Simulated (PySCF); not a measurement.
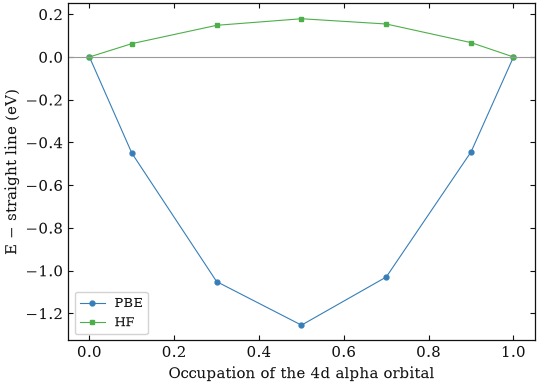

One 4d alpha orbital of Mo⁺ ([Kr] 4d⁵) is emptied in steps. The plot gives the energy less the straight line between the integer ends. PySCF, jorge-DZP-DKH, spin-free X2C-1e, unrestricted single determinants, no spin-orbit coupling.

**What do the curves say about each method?**

PBE: convex (delocalisation error), largest departure −1.3 eV, removal energy 15.35 eV; HF: concave (localisation error), largest departure 0.18 eV, removal energy 13.90 eV. The NIST semi-empirical removal energy is 16.16 eV. The exact energy is a straight line between whole electron numbers.

Time and hardware: of two timed runs behind this, the shorter needed 0.63 s of wall time and the longer 11 s, on one thread of Arm Neoverse V1. The hosts were shared, so the times are rough.
